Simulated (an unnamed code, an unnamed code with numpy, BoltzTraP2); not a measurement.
# Bi2Te3 (Tellurobismuthite): electron mobility, acoustic against temperature, fitted and tested on a withheld row

System: Bi2Te3 (Tellurobismuthite), 2 Bi and 3 Te in the cell, space group R-3m. Cell as run: a = 10.476, b = 10.476, c = 10.476 Å, angles 24.2, 24.2, 24.2°, 5 atoms. From the study “What limits the mobility in Bi2Te3 (Tellurobismuthite)”.

Method: DFT PBEsol, scalar-relativistic, plane waves, PAW (unnamed code). Settings shared by all rows: cutoff 420 eV. The relaxation-time mobilities include in-scattering, computed again from the inputs after a first pass without it. Two models stand side by side: the polaron model dresses the carrier and counts polar modes alone, while the relaxation-time model keeps the bare mass and adds acoustic and impurity scattering, so their mobilities need not agree. Hellwarth's formula also reads low where kT is well under the phonon energy, by about 3kT/2ħω. These are closed-form models on parabolic, isotropic bands, good for trends.

Models at n = N_ionised = 1e16 cm^-3; no intervalley or optical deformation scattering.

Computed values, one withheld:

```
temperature (K)  electron mobility, acoustic (cm²/Vs)
            100                                475000
            150                                260000
            200                                     ?
            300                                 92400
            400                                 60100
            500                                 43000
            700                                 26000
```

Q: Choose a law, fit it, and give the withheld electron mobility, acoustic (temperature = 200 K).

**Law.** Phonon-limited mobilities often follow a power of the temperature over a limited range, a straight line of ln μ against ln T. Only rows from 200 K up are used. In symbols, ln μ = c0 + c1 ln T, with electron mobility, acoustic in cm²/Vs.

**Fit.** Least squares on 4 rows: the means are 6.11525 for ln T and 10.8182 for ln μ; the sums about the means are Sxx = 0.384441 and Sxy = -0.575426. So c1 = Sxy/Sxx = -1.4968 and c0 = 10.8182 − c1 × 6.11525 = 19.971.

```
temperature (K)    ln T     ln μ  computed      fit  computed − fit
            300  5.7038  11.4339     92400  92369.5            30.5
            400  5.9915  11.0038     60100  60049.4            50.6
            500  6.2146  10.6690     43000  43001.3            -1.3
            700  6.5511  10.1659     26000  25986.0            14.0
```

The exponent is c1 = -1.5, so μ goes as T^-1.5 over this range. This recovers the T^(−3/2) law that the deformation-potential formula has built in.

**Prediction.** At temperature = 200 K, ln T = 5.2983, the fit gives ln μ = 12.0405, so the law predicts 169482.4 cm²/Vs. The computed value is 169000 cm²/Vs, 482.4 below the prediction (0.3 % of it). The row lies beyond the fitted rows, so this is an extrapolation.

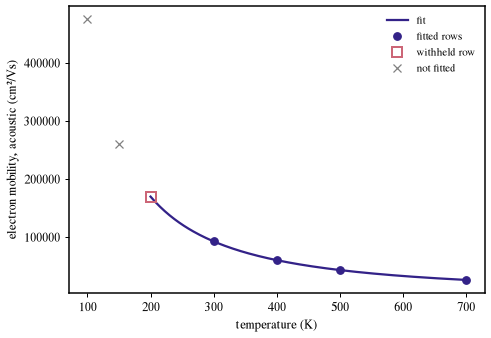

The rows, the fitted law and the withheld row.

Wall times in the study that this comes from, which may hold more runs than are used here (PBEsol, Bi2Te3, 5 atoms), all on 4 threads of Arm Neoverse V2, shared host:

| program | run | k-mesh | cutoff | dense mesh | runs | wall time |
| --- | --- | --- | --- | --- | --- | --- |
| unnamed code | SCF | 6×6×6 | 420 eV | – | 1 | 3.6 s |
| unnamed code | relaxation of atoms | 9×9×9 | 420 eV | – | 1 | 50 s |
| unnamed code | SCF, dense-mesh levels and bands, from a saved state | 9×9×9 | 420 eV | 18×18×18 | 1 | 65 s |
| unnamed code | SCF and states at listed k-points, from a saved state | 9×9×9 | 420 eV | – | 3 | 13 to 35 s each |
| BoltzTraP2 | BoltzTraP2 interpolation and integration | – | – | 18×18×18 | 1 | 7.7 s |
| unnamed code | relaxation of atoms and states at listed k-points | 9×9×9 | 420 eV | – | 6 | 40 to 93 s each |
| unnamed code | DFPT phonons | 9×9×9 | 420 eV | – | 1 | 18 min |

[Launcher and loader lines and one remark on files are left out of these logs.]

[Logs are printed without paths, hosts, clocks, repeated set-up lines and the standing remarks that a program may print on its own settings, such as how far it seeks lower states.]

[Hosts, paths, dates, database ids (printed as entryN), source tags and the programs' standing remarks are cut or masked in the printed files.]
